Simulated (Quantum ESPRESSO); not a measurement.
**Magnetic state of NdAs from several starts**

A self-consistent run ends on one state, which hangs on the start. Several orders of NdAs are started in Quantum ESPRESSO and their energies compared.

Method: PBE; plane waves with SSSP 1.3 efficiency PBE potentials, no spin-orbit coupling, in Quantum ESPRESSO 7.5.

### Step 1. Set-up

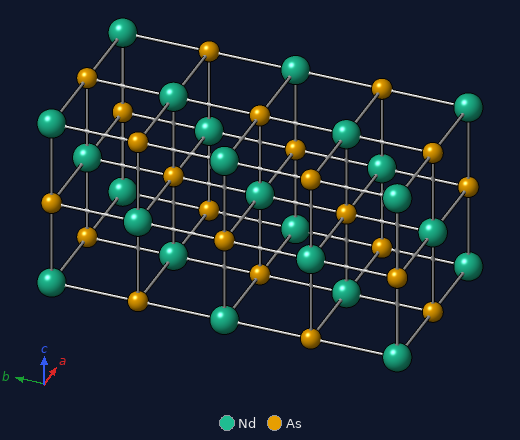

The starting structure, seen from a free direction (neodymium teal, arsenic orange). 1×2×1 cells are drawn. This picture shows the conventional cell, with its axes. Some periodic images of atoms are drawn too.

The cell comes from the Crystallography Open Database.

### Step 2. Run 1, typed as ferro +

The signs are those of the starting moments on the seeded atoms, the atoms that are given a moment.

The input, pw.in:

```
&CONTROL
  calculation = 'scf'
  prefix = 'pwscf'
  outdir = './tmp'
  pseudo_dir = './pseudo'
  disk_io = 'nowf'
  tprnfor = .true.
  tstress = .true.
/
&SYSTEM
  ibrav = 0
  celldm(1) = 8
  nat = 2
  ntyp = 2
  ecutwfc = 50
  ecutrho = 400
  nbnd = 17
  occupations = 'smearing'
  smearing = 'fd'
  degauss = 0.00734986
  nspin = 2
  starting_magnetization(1) = 0.2143
  starting_magnetization(2) = 0
/
&ELECTRONS
  conv_thr = 4d-09
  electron_maxstep = 150
  mixing_beta = 0.3
/
ATOMIC_SPECIES
Nd    144.2420 Nd.paw.z_14.atompaw.wentzcovitch.v1.2.upf
As     74.9216 As.pbe-n-rrkjus_psl.0.2.UPF
CELL_PARAMETERS alat
   0.0000000000000    0.7036867656575    0.7036867656575
   0.7036867656575    0.0000000000000    0.7036867656575
   0.7036867656575    0.7036867656575    0.0000000000000
ATOMIC_POSITIONS crystal
Nd      0.0000000000    0.0000000000    0.0000000000
As      0.5000000000    0.5000000000    0.5000000000
K_POINTS automatic
8 8 8 0 0 0
```

The run is started by

```
OMP_NUM_THREADS=1 mpirun -n 2 pw.x -nk 2 -in pw.in > pw.out
```

Output:

```text
Program PWSCF v.7.5 starts

     file Nd.paw.z_14.atompaw.wentzcovitch.v1.2.upf: wavefunction(s)  6S 0P 5D 0D 0F renormalized
     Message from routine setup:
     using ibrav=0 with symmetry is DISCOURAGED, use correct ibrav instead

     K-points division:     npool     =       2
     Subspace diagonalization in iterative solution of the eigenvalue problem:

     G-vector sticks info
     --------------------
     sticks:   dense  smooth     PW     G-vecs:    dense   smooth      PW
     Sum        1759     859    253                48359    16889    2741

     Using Slab Decomposition

     bravais-lattice index     =            0
     lattice parameter (alat)  =       8.0000  a.u.
     unit-cell volume          =     356.8109 (a.u.)^3
     number of atoms/cell      =            2
     number of atomic types    =            2
     number of electrons       =        19.00
     number of Kohn-Sham states=           17
     kinetic-energy cutoff     =      50.0000  Ry
     charge density cutoff     =     400.0000  Ry
     scf convergence threshold =      4.0E-09
     mixing beta               =       0.3000
     number of iterations used =            8  plain     mixing
     Exchange-correlation= PBE
                           (   1   4   3   4   0   0   0)

     celldm(1)=   8.000000  celldm(2)=   0.000000  celldm(3)=   0.000000
     celldm(4)=   0.000000  celldm(5)=   0.000000  celldm(6)=   0.000000

     crystal axes: (cart. coord. in units of alat)
               a(1) = (   0.000000   0.703687   0.703687 )
               a(2) = (   0.703687   0.000000   0.703687 )
               a(3) = (   0.703687   0.703687   0.000000 )

     reciprocal axes: (cart. coord. in units 2 pi/alat)
               b(1) = ( -0.710543  0.710543  0.710543 )
               b(2) = (  0.710543 -0.710543  0.710543 )
               b(3) = (  0.710543  0.710543 -0.710543 )

     PseudoPot. # 1 for Nd read from file:
     Nd.paw.z_14.atompaw.wentzcovitch.v1.2.upf
     Pseudo is Projector augmented-wave + core cor, Zval = 14.0
     Generated using ATOMPAW code
     Shape of augmentation charge: BESSEL
     Using radial grid of 1105 points,  8 beta functions with:
                l(1) =   0
                l(2) =   0
                l(3) =   1
                l(4) =   1
                l(5) =   2
                l(6) =   2
                l(7) =   3
                l(8) =   3
     Q(r) pseudized with 0 coefficients

     PseudoPot. # 2 for As read from file:
     As.pbe-n-rrkjus_psl.0.2.UPF
     Pseudo is Ultrasoft + core correction, Zval =  5.0
     Generated using "atomic" code by A. Dal Corso  v.5.0.99 svn rev. 10869
     Using radial grid of 1209 points,  4 beta functions with:
                l(1) =   0
                l(2) =   0
                l(3) =   1
                l(4) =   1
     Q(r) pseudized with 0 coefficients

     atomic species   valence    mass     pseudopotential
     Nd               14.00   144.24200     Nd( 1.00)
     As                5.00    74.92160     As( 1.00)

     Starting magnetic structure
     atomic species   magnetization
     Nd              0.214
     As              0.000

     48 Sym. Ops., with inversion, found

   Cartesian axes

     site n.     atom                  positions (alat units)
         1        Nd     tau(   1) = (   0.0000000   0.0000000   0.0000000  )
         2        As     tau(   2) = (   0.7036868   0.7036868   0.7036868  )

     number of k points=    29  Fermi-Dirac smearing, width (Ry)=  0.0073
                       cart. coord. in units 2pi/alat
        k(    1) = (   0.0000000   0.0000000   0.0000000), wk =   0.0019531
        k(    2) = (   0.0888179   0.0888179  -0.0888179), wk =   0.0156250
        k(    3) = (   0.1776359   0.1776359  -0.1776359), wk =   0.0156250
        k(    4) = (   0.2664538   0.2664538  -0.2664538), wk =   0.0156250
        k(    5) = (  -0.3552717  -0.3552717   0.3552717), wk =   0.0078125
        [... 24 further k-points ...]

     Dense  grid:    48359 G-vectors     FFT dimensions: (  54,  54,  54)

     Smooth grid:    16889 G-vectors     FFT dimensions: (  36,  36,  36)

     Generating pointlists ...
     new r_m :   0.2903 (alat units)  2.3222 (a.u.) for type    1
     new r_m :   0.2903 (alat units)  2.3222 (a.u.) for type    2

     Initial potential from superposition of free atoms

     starting charge      18.9936, renormalised to      19.0000
     Starting wfcs are   36 randomized atomic wfcs
     Checking if some PAW data can be deallocated...

     Self-consistent Calculation

     iteration #  1     ecut=    50.00 Ry     beta= 0.30
     Davidson diagonalization with overlap
     ethr =  1.00E-02,  avg # of iterations =  1.9

     Threshold (ethr) on eigenvalues was too large:
     Diagonalizing with lowered threshold

     Davidson diagonalization with overlap
     ethr =  5.96E-04,  avg # of iterations =  2.1

     total energy              =    -555.74078443 Ry
     estimated scf accuracy    <       0.10826916 Ry

     total magnetization       =     3.01 Bohr mag/cell
     absolute magnetization    =     3.27 Bohr mag/cell

     iteration #  2     ecut=    50.00 Ry     beta= 0.30
     Davidson diagonalization with overlap
     ethr =  5.70E-04,  avg # of iterations =  1.6

     total energy              =    -555.77153921 Ry
     estimated scf accuracy    <       0.04723276 Ry

     total magnetization       =     3.02 Bohr mag/cell
     absolute magnetization    =     3.32 Bohr mag/cell

     iteration #  3     ecut=    50.00 Ry     beta= 0.30
     Davidson diagonalization with overlap
     ethr =  2.49E-04,  avg # of iterations =  1.9

     total energy              =    -555.77792007 Ry
     estimated scf accuracy    <       0.00629879 Ry

     total magnetization       =     3.01 Bohr mag/cell
     absolute magnetization    =     3.31 Bohr mag/cell

     [... further iterations left out ...]

     iteration # 18     ecut=    50.00 Ry     beta= 0.30
     Davidson diagonalization with overlap
     ethr =  2.55E-09,  avg # of iterations =  2.0

     total energy              =    -555.78034886 Ry
     estimated scf accuracy    <       0.00000005 Ry

     total magnetization       =     3.02 Bohr mag/cell
     absolute magnetization    =     3.36 Bohr mag/cell

     iteration # 19     ecut=    50.00 Ry     beta= 0.30
     Davidson diagonalization with overlap
     ethr =  2.85E-10,  avg # of iterations =  3.6

     total energy              =    -555.78034888 Ry
     estimated scf accuracy    <       0.00000013 Ry

     total magnetization       =     3.02 Bohr mag/cell
     absolute magnetization    =     3.36 Bohr mag/cell

     iteration # 20     ecut=    50.00 Ry     beta= 0.30
     Davidson diagonalization with overlap
     ethr =  2.85E-10,  avg # of iterations =  2.0

     total energy              =    -555.78034889 Ry
     estimated scf accuracy    <          5.2E-09 Ry

     total magnetization       =     3.02 Bohr mag/cell
     absolute magnetization    =     3.36 Bohr mag/cell

     iteration # 21     ecut=    50.00 Ry     beta= 0.30
     Davidson diagonalization with overlap
     ethr =  2.75E-11,  avg # of iterations =  4.1

     Magnetic moment per site  (integrated on atomic sphere of radius R)
     atom   1 (R=0.290)  charge= 11.3109  magn=  3.0785
     atom   2 (R=0.290)  charge=  4.0368  magn= -0.1484

     End of self-consistent calculation

     [... lines left out ...]
     the Fermi energy is     9.8076 ev

!    total energy              =    -555.78034889 Ry
     estimated scf accuracy    <          4.0E-10 Ry
     smearing contrib. (-TS)   =      -0.02970719 Ry
     internal energy E=F+TS    =    -555.75064170 Ry

     The total energy is F=E-TS. E is the sum of the following terms:
     one-electron contribution =     -25.60778472 Ry
     hartree contribution      =      26.55932893 Ry
     xc contribution           =     -23.44144721 Ry
     ewald contribution        =    -103.54546042 Ry
     one-center paw contrib.   =    -429.71527828 Ry

     total magnetization       =     3.02 Bohr mag/cell
     absolute magnetization    =     3.36 Bohr mag/cell

     convergence has been achieved in  21 iterations

     Forces acting on atoms (cartesian axes, Ry/au):

     atom    1 type  1   force =     0.00000000    0.00000000   -0.00000000
     atom    2 type  2   force =    -0.00000000   -0.00000000    0.00000000

     Total force =     0.000000     Total SCF correction =     0.000000

     Computing stress (Cartesian axis) and pressure

          total   stress  (Ry/bohr**3)                   (kbar)     P=       16.36
   0.00011119  -0.00000000  -0.00000000           16.36       -0.00       -0.00
   0.00000000   0.00011119   0.00000000            0.00       16.36        0.00
  -0.00000000   0.00000000   0.00011119           -0.00        0.00       16.36

=------------------------------------------------------------------------------=
   JOB DONE.
=------------------------------------------------------------------------------=
```

The job ended after 3.8 min (2 MPI ranks of Arm Neoverse N1, shared host; peak memory 0.64 GiB; 7.6 min of CPU time).

Spin moment in the atom's sphere by atom:

| atom | spin moment in the atom's sphere (μB) |
| --- | --- |
| Nd1 | 3.08 |
| As2 | -0.15 |

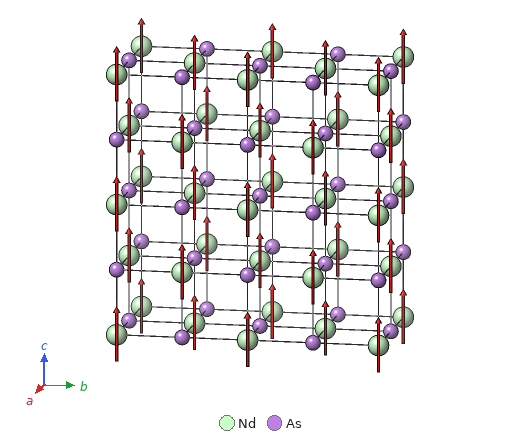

Spin moment in the atom's sphere as arrows, the longest 3.08 μB. Up and down stand for the sign. Arrows give size and sign along the axis of quantisation, drawn up and down the page. 1×2×2 conventional cells are drawn. Some periodic images of atoms are drawn too.

This step gave:

| Item | Value |
| --- | --- |
| smearing term TS | 0.4042 eV |
| pressure | 1.636 GPa |
| magnetization | 3.021 μB |
| absolute magnetization | 3.356 μB |
| final state | ferromagnetic |

### Step 3. Run 2 (antiferro q=(0,0,1/2) +−)

The cell is doubled to 4 atoms to hold this order. The wavevector q is in fractions of the reciprocal vectors of the crystal's primitive cell, as the cells of these inputs are built from it; moments change sign between cells as cos(2π q·R).

The input, pw.in:

```
&CONTROL
  calculation = 'scf'
  prefix = 'pwscf'
  outdir = './tmp'
  pseudo_dir = './pseudo'
  disk_io = 'nowf'
  tprnfor = .true.
  tstress = .true.
/
&SYSTEM
  ibrav = 0
  celldm(1) = 8
  nat = 4
  ntyp = 3
  ecutwfc = 50
  ecutrho = 400
  nbnd = 27
  occupations = 'smearing'
  smearing = 'fd'
  degauss = 0.00734986
  nspin = 2
  starting_magnetization(1) = 0.2143
  starting_magnetization(2) = -0.2143
  starting_magnetization(3) = 0
/
&ELECTRONS
  conv_thr = 8d-09
  electron_maxstep = 150
  mixing_beta = 0.3
/
ATOMIC_SPECIES
Nd1   144.2420 Nd.paw.z_14.atompaw.wentzcovitch.v1.2.upf
Nd2   144.2420 Nd.paw.z_14.atompaw.wentzcovitch.v1.2.upf
As     74.9216 As.pbe-n-rrkjus_psl.0.2.UPF
CELL_PARAMETERS alat
   0.0000000000000    0.7036867656575    0.7036867656575
   0.7036867656575    0.0000000000000    0.7036867656575
   1.4073735313150    1.4073735313150    0.0000000000000
ATOMIC_POSITIONS crystal
Nd1     0.0000000000    0.0000000000    0.0000000000
Nd2     0.0000000000    0.0000000000    0.5000000000
As      0.5000000000    0.5000000000    0.2500000000
As      0.5000000000    0.5000000000    0.7500000000
K_POINTS automatic
8 8 4 0 0 0
```

Output:

```text
     [... lines left out ...]
Program PWSCF v.7.5 starts
     [... lines left out ...]
     number of atoms/cell      =            4
     [... lines left out ...]
     number of electrons       =        38.00
     number of Kohn-Sham states=           27
     kinetic-energy cutoff     =      50.0000  Ry
     charge density cutoff     =     400.0000  Ry
     scf convergence threshold =      8.0E-09
     [... lines left out ...]
     12 Sym. Ops., with inversion, found
     [... lines left out ...]
     number of k points=    35  Fermi-Dirac smearing, width (Ry)=  0.0073
     [... lines left out ...]
     iteration # 85     ecut=    50.00 Ry     beta= 0.30
     [... lines left out ...]
[key lines of the parts left out:]
total energy              =   -1111.59240728 Ry
total magnetization       =    -0.01 Bohr mag/cell
```

Elapsed: 57 min, on 2 MPI ranks; peak memory 1.2 GiB.

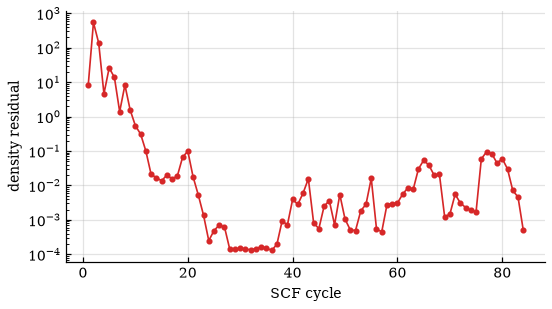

Residual by cycle in this run.

The run was cut off at its time limit.

After 84 cycles the residual stands at 5.1e-4.

### Step 4. Start 3: antiferro q=(0,1/2,1/2) +−

This order needs a doubled cell of 4 atoms.

Changes to pw.in since step 3:

```diff
@@ -36,10 +36,10 @@
    0.0000000000000    0.7036867656575    0.7036867656575
-   0.7036867656575    0.0000000000000    0.7036867656575
-   1.4073735313150    1.4073735313150    0.0000000000000
+   1.4073735313150    0.0000000000000    1.4073735313150
+   1.4073735313150    0.7036867656575    0.7036867656575
 ATOMIC_POSITIONS crystal
 Nd1     0.0000000000    0.0000000000    0.0000000000
-Nd2     0.0000000000    0.0000000000    0.5000000000
-As      0.5000000000    0.5000000000    0.2500000000
-As      0.5000000000    0.5000000000    0.7500000000
+Nd2     0.0000000000    0.5000000000    0.0000000000
+As      0.5000000000    0.0000000000    0.5000000000
+As      0.5000000000    0.5000000000    0.5000000000
 K_POINTS automatic
-8 8 4 0 0 0
+8 4 8 0 0 0
```

Output:

```text
     [... lines left out ...]
Program PWSCF v.7.5 starts
     [... lines left out ...]
     number of atoms/cell      =            4
     [... lines left out ...]
     number of electrons       =        38.00
     number of Kohn-Sham states=           27
     kinetic-energy cutoff     =      50.0000  Ry
     charge density cutoff     =     400.0000  Ry
     scf convergence threshold =      8.0E-09
     [... lines left out ...]
     16 Sym. Ops., with inversion, found
     [... lines left out ...]
     number of k points=    39  Fermi-Dirac smearing, width (Ry)=  0.0073
     [... lines left out ...]
     iteration # 48     ecut=    50.00 Ry     beta= 0.30
     [... lines left out ...]
[key lines of the parts left out:]
total energy              =   -1111.55902354 Ry
total magnetization       =    -0.00 Bohr mag/cell
```

Elapsed: 38 min, on 2 MPI ranks; peak memory 1.3 GiB.

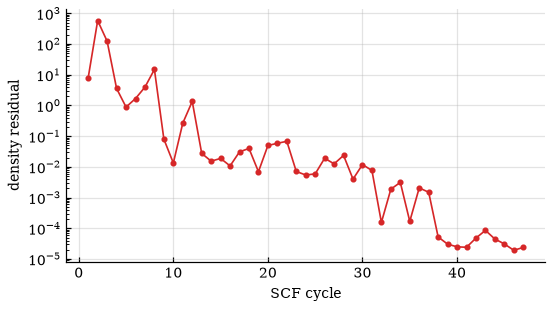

Residual by cycle in this run.

The run was cut off at its time limit.

After 47 cycles the residual stands at 2.4e-5.

### Step 5. What came out

* state of the parallel start: ferromagnetic (from ferro +)
* largest site moment: 3.08 μB

What this shows: No opposed start converged, so the orders are not ranked. Open 4f shells have many stationary orbital fillings, so the state need not be the lowest, and spin-only moments miss the orbital part. Without a U the 4f states are treated as itinerant, which they seldom are. Energies are free energies at an electronic temperature of 1160 K, which lowers moments and differences where the moments are itinerant.

[Logs and program files are shortened in this print: banners, set-up blocks, solver, clock and traceback lines can be left out without a mark of their own.]

[Logs are printed without paths, hosts, clocks, repeated set-up lines and the standing remarks that a program may print on its own settings, such as how far it seeks lower states.]

[Hosts, paths, dates, database ids (printed as entryN), source tags and the programs' standing remarks are cut or masked in the printed files.]

[Where a cell is said to come from a database of computed structures, the database is the Materials Project.]
